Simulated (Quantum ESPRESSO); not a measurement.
# ZrS2 (P-3m1): phonons by level of theory, part 2 of 9

Aim: how far do the phonons of ZrS2 (P-3m1) hang on the functional and the potentials?

Quantum ESPRESSO 7.5; DFT LDA, scalar-relativistic, plane waves, PseudoDojo norm-conserving pseudopotentials.

So far. Step 2 (A probe with smearing): A gap of 0.95 eV opens on this mesh, so the crystal is taken as an insulator; the start stands at -4.5 GPa. Step 4 (Self-consistent run for the response): The cell stands at 0 GPa, close enough for phonons.

### Step 5. Linear response at Γ

At q = 0 one unit cell holds all displacements; symmetry groups them into irreducible representations that are solved one by one. The response to a field gives ε∞ and the Born charges, which polar modes need.

Contents of ph.in:

```
phonons
&inputph
   prefix = 'x'
   outdir = './tmp'
   fildyn = 'g.dyn'
   tr2_ph = 1.0d-18
   epsil = .true.
/
0.000000000000 0.000000000000 0.000000000000
```

Launch:

```bash
OMP_NUM_THREADS=1 mpirun -n 8 ph.x -nk 8 -in ph.in > ph.out
```

Log:

```text
[banners, grids, parts of the stress and lines that vanish by symmetry left out]
[banner, memory and clock lines left out]
Program PHONON v.7.5

     ./tmp/x.save/

     IMPORTANT: XC functional enforced from input :
     Exchange-correlation= PW
                           (   1   4   0   0   0   0   0)
     Any further DFT definition will be discarded
     Please, verify this is what you really want

     G-vector sticks info

     Reading collected, re-writing distributed wavefunctions in ./tmp/

     Number and degeneracy of irreps per q-point
       N         xq(1)         xq(2)         xq(3)   N irreps
       1   0.000000000   0.000000000   0.000000000       6
        1   2   1   1   2   2

     Calculation of q =    0.0000000   0.0000000   0.0000000

     phonons

     bravais-lattice index     =            0
     lattice parameter (alat)  =       6.7956  a.u.
     unit-cell volume          =     427.1947 (a.u.)^3
     number of atoms/cell      =            3
     number of atomic types    =            2
     kinetic-energy cut-off    =      70.0000  Ry
     charge density cut-off    =     280.0000  Ry
     convergence threshold     =      1.0E-18
     beta                      =       0.7000
     number of iterations used =            4
     Exchange-correlation= PW
                           (   1   4   0   0   0   0   0)

     celldm(1)=    6.79558  celldm(2)=    0.00000  celldm(3)=    0.00000
     celldm(4)=    0.00000  celldm(5)=    0.00000  celldm(6)=    0.00000

     crystal axes: (cart. coord. in units of alat)
               a(1) = (  1.0000  0.0000  0.0000 )
               a(2) = ( -0.5000  0.8660  0.0000 )
               a(3) = (  0.0000  0.0000  1.5719 )

     reciprocal axes: (cart. coord. in units 2 pi/alat)
               b(1) = (  1.0000  0.5774 -0.0000 )
               b(2) = (  0.0000  1.1547  0.0000 )
               b(3) = (  0.0000 -0.0000  0.6362 )

     Atoms inside the unit cell:

     Cartesian axes

     site n.  atom      mass           positions (alat units)
        1  Zr     91.2240   tau(    1) = (    0.00000    0.00000    0.00000  )
        2  S      32.0600   tau(    2) = (    0.50000    0.28868    1.16812  )
        3  S      32.0600   tau(    3) = (   -0.00000    0.57735    0.40375  )

     Computing dynamical matrix for
                    q = (   0.0000000   0.0000000   0.0000000 )

     13 Sym.Ops. (with q -> -q+G )

     G cutoff =  327.5298  (  33789 G-vectors)     FFT grid: ( 40, 40, 60)
     number of k points=    43
                       cart. coord. in units 2pi/alat
        k(    1) = (   0.0000000   0.0000000   0.0000000), wk =   0.0061728
        k(    2) = (   0.0000000   0.0000000   0.1590463), wk =   0.0123457
        k(    3) = (   0.0000000   0.0000000  -0.3180926), wk =   0.0061728
        [... further k-points left out ...]

     PseudoPot. # 1 for Zr read from file:
     ./pseudo/Zr.upf
     Pseudo is Norm-conserving + core correction, Zval = 12.0
     Using radial grid of 1584 points,  6 beta functions with:
                l(1) =   0
                l(2) =   0
                l(3) =   1
                l(4) =   1
                l(5) =   2
                l(6) =   2

     PseudoPot. # 2 for S  read from file:
     ./pseudo/S.upf
     Pseudo is Norm-conserving + core correction, Zval =  6.0
     Using radial grid of 1132 points,  6 beta functions with:
                l(1) =   0
                l(2) =   0
                l(3) =   1
                l(4) =   1
                l(5) =   2
                l(6) =   2

     Mode symmetry, D_3d (-3m)  point group:

     Electric field:
     Dielectric constant
     Born effective charges as d Force / d E

     Atomic displacements:
     There are    6 irreducible representations

     Representation     1      1 modes -  To be done

     Representation     2      2 modes -  To be done

     Representation     3      1 modes -  To be done

     Representation     4      1 modes -  To be done

     Representation     5      2 modes -  To be done

     Representation     6      2 modes -  To be done

     Alpha used in Ewald sum =   2.7000

     Electric Fields Calculation

      iter #   1   av.it.:  10.1
      thresh= 1.000E-02 alpha_mix =  0.700 |ddv_scf|^2 =  5.469E-06

      iter #   2   av.it.:  15.7
      thresh= 2.339E-04 alpha_mix =  0.700 |ddv_scf|^2 =  1.399E-05

      iter #   3   av.it.:  12.6
      thresh= 3.741E-04 alpha_mix =  0.700 |ddv_scf|^2 =  1.630E-08

      iter #   4   av.it.:  16.8
      thresh= 1.277E-05 alpha_mix =  0.700 |ddv_scf|^2 =  4.171E-10

      iter #   5   av.it.:  16.7
      thresh= 2.042E-06 alpha_mix =  0.700 |ddv_scf|^2 =  1.039E-11

      iter #   6   av.it.:  17.0
      thresh= 3.223E-07 alpha_mix =  0.700 |ddv_scf|^2 =  7.235E-13

      iter #   7   av.it.:  15.6
      thresh= 8.506E-08 alpha_mix =  0.700 |ddv_scf|^2 =  2.507E-14

      iter #   8   av.it.:  16.0
      thresh= 1.583E-08 alpha_mix =  0.700 |ddv_scf|^2 =  2.432E-16

      iter #   9   av.it.:  17.3
      thresh= 1.559E-09 alpha_mix =  0.700 |ddv_scf|^2 =  3.416E-17

      iter #  10   av.it.:  16.6
      thresh= 5.845E-10 alpha_mix =  0.700 |ddv_scf|^2 =  4.477E-19

     End of electric fields calculation

          Dielectric constant in cartesian axis

          (      14.007290423      -0.000000010      -0.000000000 )
          (      -0.000000010      14.007290415      -0.000000000 )
          (       0.000000000      -0.000000000       7.543428430 )

          Effective charges (d Force / dE) in cartesian axis without acoustic sum rule applied (asr)

           atom    1  Zr    Mean Z*:        5.57192
      Ex  (        7.23402        0.00000        0.00000 )
      Ey  (        0.00000        7.23402       -0.00000 )
      Ez  (        0.00000        0.00000        2.24772 )
           atom    2  S     Mean Z*:       -2.81609
      Ex  (       -3.65938        0.00000        0.00000 )
      Ey  (        0.00000       -3.65938       -0.00000 )
      Ez  (        0.00000       -0.00000       -1.12951 )
           atom    3  S     Mean Z*:       -2.81609
      Ex  (       -3.65938        0.00000        0.00000 )
      Ey  (        0.00000       -3.65938       -0.00000 )
      Ez  (        0.00000       -0.00000       -1.12951 )

          Effective charges Sum: Mean:       -0.06026
             -0.08474        0.00000        0.00000
              0.00000       -0.08474       -0.00000
              0.00000       -0.00000       -0.01130

          Effective charges (d Force / dE) in cartesian axis with asr applied:
           atom    1  Zr    Mean Z*:        5.59200
      E*x (        7.26226       -0.00000       -0.00000 )
      E*y (       -0.00000        7.26226        0.00000 )
      E*z (        0.00000        0.00000        2.25148 )
           atom    2  S     Mean Z*:       -2.79600
      E*x (       -3.63113        0.00000        0.00000 )
      E*y (        0.00000       -3.63113       -0.00000 )
      E*z (        0.00000       -0.00000       -1.12574 )
           atom    3  S     Mean Z*:       -2.79600
      E*x (       -3.63113        0.00000       -0.00000 )
      E*y (        0.00000       -3.63113        0.00000 )
      E*z (        0.00000       -0.00000       -1.12574 )

     Representation #   1 mode #   1

     Self-consistent Calculation

      iter #   1   av.it.:   9.0
      thresh= 1.000E-02 alpha_mix =  0.700 |ddv_scf|^2 =  3.153E-05

      iter #   2   av.it.:  15.0
      thresh= 5.616E-04 alpha_mix =  0.700 |ddv_scf|^2 =  1.345E-04

      iter #   3   av.it.:  13.6
      thresh= 1.160E-03 alpha_mix =  0.700 |ddv_scf|^2 =  5.192E-07

      iter #   4   av.it.:  14.4
      thresh= 7.206E-05 alpha_mix =  0.700 |ddv_scf|^2 =  9.117E-10

[...]
End of self-consistent calculation

     Convergence has been achieved

     Representation #   2 modes #   2   3

     Self-consistent Calculation

[...]
End of self-consistent calculation

     Convergence has been achieved

     Representation #   3 mode #   4

     Self-consistent Calculation

[...]
End of self-consistent calculation

     Convergence has been achieved

     Representation #   4 mode #   5

     Self-consistent Calculation

[...]
End of self-consistent calculation

     Convergence has been achieved

     Representation #   5 modes #   6   7

     Self-consistent Calculation

[...]
End of self-consistent calculation

     Convergence has been achieved

     Representation #   6 modes #   8   9

     Self-consistent Calculation

[...]
iter #   2   av.it.:  17.6
      thresh= 1.054E-04 alpha_mix =  0.700 |ddv_scf|^2 =  1.519E-07

      iter #   3   av.it.:  17.4
      thresh= 3.898E-05 alpha_mix =  0.700 |ddv_scf|^2 =  9.371E-10

      iter #   4   av.it.:  17.3
      thresh= 3.061E-06 alpha_mix =  0.700 |ddv_scf|^2 =  3.122E-11

      iter #   5   av.it.:  17.1
      thresh= 5.588E-07 alpha_mix =  0.700 |ddv_scf|^2 =  4.345E-13

      iter #   6   av.it.:  17.5
      thresh= 6.592E-08 alpha_mix =  0.700 |ddv_scf|^2 =  1.486E-15

      iter #   7   av.it.:  17.6
      thresh= 3.854E-09 alpha_mix =  0.700 |ddv_scf|^2 =  1.430E-17

      iter #   8   av.it.:  17.5
      thresh= 3.781E-10 alpha_mix =  0.700 |ddv_scf|^2 =  4.181E-19

     End of self-consistent calculation

     Convergence has been achieved

     Number of q in the star =    1
     List of q in the star:
          1   0.000000000   0.000000000   0.000000000

          Dielectric constant in cartesian axis

          (      14.007290423      -0.000000010      -0.000000000 )
          (      -0.000000010      14.007290415      -0.000000000 )
          (       0.000000000      -0.000000000       7.543428430 )

          Effective charges (d Force / dE) in cartesian axis without acoustic sum rule applied (asr)

           atom    1  Zr    Mean Z*:        5.57192
      Ex  (        7.23402        0.00000        0.00000 )
      Ey  (        0.00000        7.23402       -0.00000 )
      Ez  (        0.00000        0.00000        2.24772 )
           atom    2  S     Mean Z*:       -2.81609
      Ex  (       -3.65938        0.00000        0.00000 )
      Ey  (        0.00000       -3.65938       -0.00000 )
      Ez  (        0.00000       -0.00000       -1.12951 )
           atom    3  S     Mean Z*:       -2.81609
      Ex  (       -3.65938        0.00000        0.00000 )
      Ey  (        0.00000       -3.65938       -0.00000 )
      Ez  (        0.00000       -0.00000       -1.12951 )

          Effective charges Sum: Mean:       -0.06026
             -0.08474        0.00000        0.00000
              0.00000       -0.08474       -0.00000
              0.00000       -0.00000       -0.01130

          Effective charges (d Force / dE) in cartesian axis with asr applied:
           atom    1  Zr    Mean Z*:        5.59200
      E*x (        7.26226       -0.00000       -0.00000 )
      E*y (       -0.00000        7.26226        0.00000 )
      E*z (        0.00000        0.00000        2.25148 )
           atom    2  S     Mean Z*:       -2.79600
      E*x (       -3.63113        0.00000        0.00000 )
      E*y (        0.00000       -3.63113       -0.00000 )
      E*z (        0.00000       -0.00000       -1.12574 )
           atom    3  S     Mean Z*:       -2.79600
      E*x (       -3.63113        0.00000       -0.00000 )
      E*y (        0.00000       -3.63113        0.00000 )
      E*z (        0.00000       -0.00000       -1.12574 )

     Diagonalizing the dynamical matrix

     q = (    0.000000000   0.000000000   0.000000000 )

 **************************************************************************
     freq (    1) =       0.020246 [THz] =       0.675336 [cm-1]
     freq (    2) =       0.020246 [THz] =       0.675336 [cm-1]
     freq (    3) =       0.023096 [THz] =       0.770393 [cm-1]
     freq (    4) =       4.909969 [THz] =     163.778938 [cm-1]
     freq (    5) =       4.909969 [THz] =     163.778938 [cm-1]
     freq (    6) =       7.656207 [THz] =     255.383572 [cm-1]
     freq (    7) =       7.656207 [THz] =     255.383573 [cm-1]
     freq (    8) =       9.624217 [THz] =     321.029309 [cm-1]
     freq (    9) =       9.776815 [THz] =     326.119435 [cm-1]
 **************************************************************************

     Mode symmetry, D_3d (-3m)  point group:

     freq (   1-   2) =          0.7  [cm-1]   --> E_u  L_3'       I
     freq (   3-   3) =          0.8  [cm-1]   --> A_2u L_2'       I
     freq (   4-   5) =        163.8  [cm-1]   --> E_u  L_3'       I
     freq (   6-   7) =        255.4  [cm-1]   --> E_g  L_3        R
     freq (   8-   8) =        321.0  [cm-1]   --> A_1g L_1        R
     freq (   9-   9) =        326.1  [cm-1]   --> A_2u L_2'       I
```

Run time: 4.5 min. Hardware: 8 MPI ranks of Arm Neoverse V1, shared host; 36 min of CPU time.

Numbers from this step:

```
miss of the charge sum rule                                       : 0.08474 e
largest acoustic frequency at the zone centre before the sum rule : 0.77 cm⁻¹
highest optical zone-centre mode (no LO-TO term)                  : 326.1 cm⁻¹
lowest optical zone-centre mode                                   : 163.8 cm⁻¹
mean high-frequency dielectric constant                           : 11.85
largest Born charge in size (third of the trace)                  : 5.572 e
```

Born charge (rows field, columns displacement), before the sum rule (e), principal values of the symmetric part by kind of site:

| atom | atoms with these values | low | middle | high | mean |
| --- | --- | --- | --- | --- | --- |
| Zr1 | 1 | 2.25 | 7.23 | 7.23 | 5.57 |
| S2 | 2 | -3.66 | -3.66 | -1.13 | -2.82 |

In full for Zr1:

```
7.23 0.00 0.00
0.00 7.23 0.00
0.00 0.00 2.25
```

High-frequency dielectric tensor:

```
14.01  0.00  0.00
 0.00 14.01  0.00
 0.00  0.00  7.54
```

The acoustic modes at Γ come out as far as 0.8 cm⁻¹ from zero, where they should vanish, a small numerical error; the Born charges miss their sum rule by 0.085 e, too much: mesh or cutoff is short for the field response.

### Step 6. Modes with the sum rule

A rigid shift of the crystal must cost nothing, but grids and finite bases break this; the acoustic sum rule is imposed before the matrix is diagonalised again. With Born charges the intensities follow, and the static dielectric tensor.

Contents of dynmat.in:

```
&input
   fildyn = 'g.dyn'
   asr = 'crystal'
   fileig = 'dynmat.eig'
   lperm = .true.
/
```

Launch:

```bash
dynmat.x -in dynmat.in > dynmat.out
```

Log:

```text
[banner, memory and clock lines left out]
Program DYNMAT v.7.5

     Reading Dynamical Matrix from file g.dyn
     ...Force constants read
     ...epsilon and Z* read
     Acoustic Sum Rule: || Z*(ASR) - Z*(orig)|| =    6.949593E-02
     Acoustic Sum Rule: ||dyn(ASR) - dyn(orig)||=    1.105858E-05
     A direction for q was not specified:TO-LO splitting will be absent

     Polarizability (A^3 units)
     multiply by 0.216565 for Clausius-Mossotti correction
        65.524878   -0.000000    0.000000
        -0.000000   65.524878   -0.000000
        -0.000000   -0.000000   32.962849

     IR activities are in (D/A)^2/amu units

# mode   [cm-1]    [THz]      IR
    1     -0.00   -0.0000    0.0000
    2      0.00    0.0000    0.0000
    3      0.00    0.0000    0.0000
    4    163.78    4.9100   32.3150
    5    163.78    4.9100   32.3150
    6    255.38    7.6562    0.0000
    7    255.38    7.6562    0.0000
    8    321.03    9.6242    0.0000
    9    326.12    9.7769    3.1060

Electronic dielectric permittivity tensor (relative, adimensional)
        14.007290   -0.000000    0.000000
        -0.000000   14.007290   -0.000000
        -0.000000   -0.000000    7.543428

 ... with zone-center polar mode contributions
        54.595337   -0.000000    0.000000
        -0.000000   54.595337   -0.000000
         0.000000   -0.000000    8.527357

[end of the log left out, with the tail of the file of modes that dynmat.x writes under the same name]
```

Wall time 0.46 s (1 thread).

This step gave:

- mean static dielectric constant: 39.24

Unit eigenvectors of the mass-weighted matrix after the sum rule; no LO-TO term. The modes at Γ (shares of kinetic energy by element, %):

| mode | frequency (cm⁻¹) | symmetry | Zr % | S % |
| --- | --- | --- | --- | --- |
| 1 | 0.0 | acoustic | 59 | 41 |
| 2 | 0.0 | acoustic | 59 | 41 |
| 3 | 0.0 | acoustic | 59 | 41 |
| 4 | 163.8 | Eu | 41 | 59 |
| 5 | 163.8 | Eu | 41 | 59 |
| 6 | 255.4 | Eg | 0 | 100 |
| 7 | 255.4 | Eg | 0 | 100 |
| 8 | 321.0 | A1g | 0 | 100 |
| 9 | 326.1 | A2u | 41 | 59 |

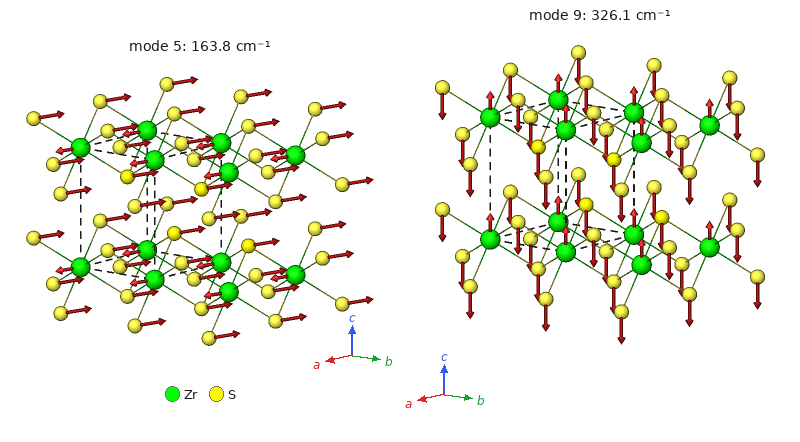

Displacement patterns of modes 5 and 9 at Γ; arrows are exaggerated. 1×2×1 cells are drawn. Some periodic images of atoms are drawn too.

Degenerate modes summed, no LO-TO term. Lines of the infrared spectrum (strongest = 100):

| position (cm⁻¹) | lines merged | label | IR intensity, relative |
| --- | --- | --- | --- |
| 164 | 2 | Eu | 100 |
| 255 | 2 | Eg | 0.0 |
| 321 | 1 | A1g | 0.0 |
| 326 | 1 | A2u | 4.8 |

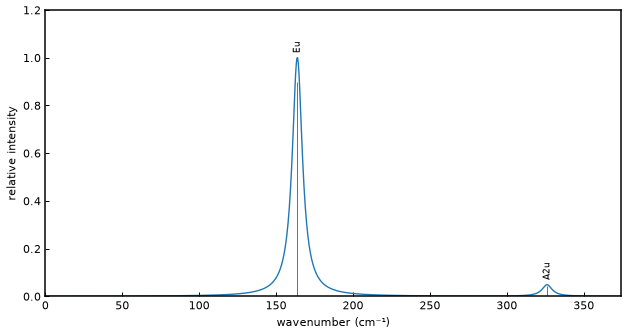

The infrared spectrum, broadened with Lorentzians of width 8 cm⁻¹; bars mark the lines.

Static dielectric tensor (ions relaxed, fixed cell):

```
54.60  0.00  0.00
 0.00 54.60  0.00
 0.00  0.00  8.53
```

The rule moves no optical mode by more than 0.1 cm⁻¹.

### Step 7. Modes along a direction of q (1 0 0)

A longitudinal polar mode sets up a macroscopic field that stiffens it; the term hangs on the direction from which q goes to zero.

Contents of dynmat.in:

```
&input
   fildyn = 'g.dyn'
   asr = 'crystal'
   fileig = 'dynmat.eig'
   q(1) = 1.0
   q(2) = 0.0
   q(3) = 0.0
/
```

Launch:

```bash
dynmat.x -in dynmat.in > dynmat.out
```

Log:

```text
[banner, memory and clock lines left out]
Program DYNMAT v.7.5

     Reading Dynamical Matrix from file g.dyn
     ...Force constants read
     ...epsilon and Z* read
     Acoustic Sum Rule: || Z*(ASR) - Z*(orig)|| =    6.949593E-02
     Acoustic Sum Rule: ||dyn(ASR) - dyn(orig)||=    1.105858E-05

     Polarizability (A^3 units)
     multiply by 0.216565 for Clausius-Mossotti correction
        65.524878   -0.000000    0.000000
        -0.000000   65.524878   -0.000000
        -0.000000   -0.000000   32.962849

     IR activities are in (D/A)^2/amu units

# mode   [cm-1]    [THz]      IR
    1     -0.00   -0.0000    0.0000
    2      0.00    0.0000    0.0000
    3      0.00    0.0000    0.0000
    4    163.78    4.9100   32.3150
    5    255.38    7.6562    0.0000
    6    255.38    7.6562    0.0000
    7    321.03    9.6242    0.0000
    8    323.34    9.6936   32.3150
    9    326.12    9.7769    3.1060

[end of the log left out, with the tail of the file of modes that dynmat.x writes under the same name]
```

Elapsed: 0.45 s, on 1 thread.

Read from the output:

```
highest mode moved by the LO-TO term : 323.3 cm⁻¹
```

Zone-centre frequencies as printed; negative means imaginary. Modes:

| mode | frequency (cm⁻¹) |
| --- | --- |
| 1 | 0 |
| 2 | 0 |
| 3 | 0 |
| 4 | 163.8 |
| 5 | 255.4 |
| 6 | 255.4 |
| 7 | 321 |
| 8 | 323.3 |
| 9 | 326.1 |

The field moves one mode, from 164 to 323 cm⁻¹; the others stay.

### Step 8. The LO-TO splitting (0 0 1)

Contents of dynmat.in:

```
&input
   fildyn = 'g.dyn'
   asr = 'crystal'
   fileig = 'dynmat.eig'
   q(1) = 0.0
   q(2) = 0.0
   q(3) = 1.0
/
```

Launch:

```bash
dynmat.x -in dynmat.in > dynmat.out
```

Log:

```text
[banners, grids, parts of the stress and lines that vanish by symmetry left out]
[banner, memory and clock lines left out]
Program DYNMAT v.7.5

     Reading Dynamical Matrix from file g.dyn
     ...Force constants read
     ...epsilon and Z* read
     Acoustic Sum Rule: || Z*(ASR) - Z*(orig)|| =    6.949593E-02
     Acoustic Sum Rule: ||dyn(ASR) - dyn(orig)||=    1.105858E-05

     Polarizability (A^3 units)
     multiply by 0.216565 for Clausius-Mossotti correction
        65.524878   -0.000000    0.000000
        -0.000000   65.524878   -0.000000
        -0.000000   -0.000000   32.962849

     IR activities are in (D/A)^2/amu units

# mode   [cm-1]    [THz]      IR
    1     -0.00   -0.0000    0.0000
    2     -0.00   -0.0000    0.0000
[...]
8    321.03    9.6242    0.0000
    9    346.74   10.3950    3.1060

[end of the log left out, with the tail of the file of modes that dynmat.x writes under the same name]
```

Elapsed: 0.45 s, on 1 thread.

Numbers from this step:

| Quantity | Value |
| --- | --- |
| highest mode moved by the LO-TO term | 346.7 cm⁻¹ |

Zone-centre frequencies as printed; negative means imaginary. Modes:

| mode | frequency (cm⁻¹) |
| --- | --- |
| 1 | 0 |
| 2 | 0 |
| 3 | 0 |
| 4 | 163.8 |
| 5 | 163.8 |
| 6 | 255.4 |
| 7 | 255.4 |
| 8 | 321 |
| 9 | 346.7 |

The field moves one mode, from 326 to 347 cm⁻¹; the others stay.

(Part 2 of 9 ends here.)

[Host names and launcher messages were left out of these logs when they were recorded.]

[Logs are printed without paths, hosts, clocks, repeated set-up lines and the standing remarks that a program may print on its own settings, such as how far it seeks lower states.]

[Hosts, paths, dates, database ids (printed as entryN), source tags and the programs' standing remarks are cut or masked in the printed files.]
